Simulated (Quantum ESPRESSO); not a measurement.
# How the atoms of BaLiF₃ vibrate

BaLiF₃, cubic, space group Pm3̄m (No. 221). The arrows show how the atoms move in two of the vibrations at the zone centre; half a period later all arrows turn round. Modes computed with LDA in Quantum ESPRESSO (a plane-wave cutoff of 1143 eV and 6 × 6 × 6 k-points), at the computed lattice constants.

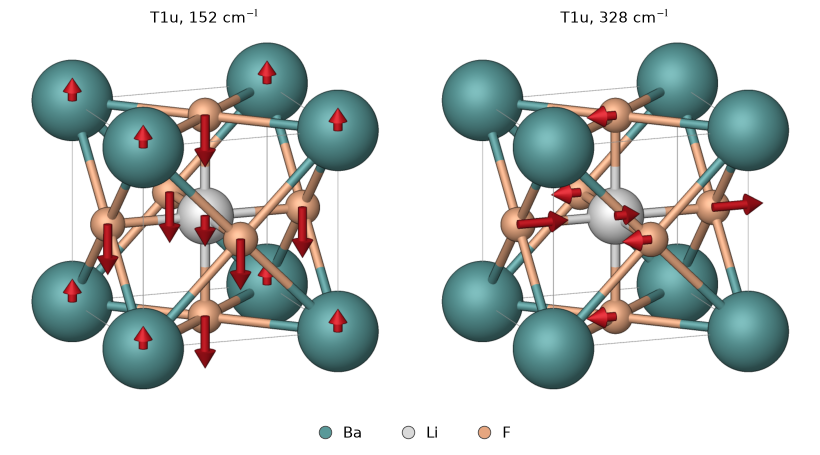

- The T1u mode at 152 cm⁻¹ is threefold, so the motion can also point elsewhere; in it F has 66 % of the kinetic energy.
- The T1u mode at 328 cm⁻¹ is threefold, so the motion can also point elsewhere; in it the Ba atom stays at rest and the Li atom and the F atoms move. It absorbs infrared light.
- For polar vibrations these are the transverse frequencies; the longitudinal partner, which the crystal's own electric field lifts, lies higher.

The run says nothing on whether this crystal structure is the stable one.

Measured cost of this study's runs, whether or not they are used above (LDA, BaLiF3, 5 atoms, k-mesh 6×6×6, cutoff 84 Ry), on shared hosts:

| program | run | hardware | wall time |
| --- | --- | --- | --- |
| Quantum ESPRESSO's pw.x | SCF | 4 MPI ranks of AMD EPYC 9R45 (Zen 5) | 5.2 s |
| Quantum ESPRESSO's ph.x | phonons by linear response | 4 MPI ranks of AMD EPYC 9R45 (Zen 5) | 5.9 min |
| Quantum ESPRESSO's dynmat.x | zone-centre modes, IR and Raman | 1 thread of AMD EPYC 9R45 (Zen 5) | 0.58 s |

Each time is that of one step. Some steps read the files of earlier runs, which need not all be listed here.

[This study's Quantum ESPRESSO runs used a patched development version (8.0dev).]
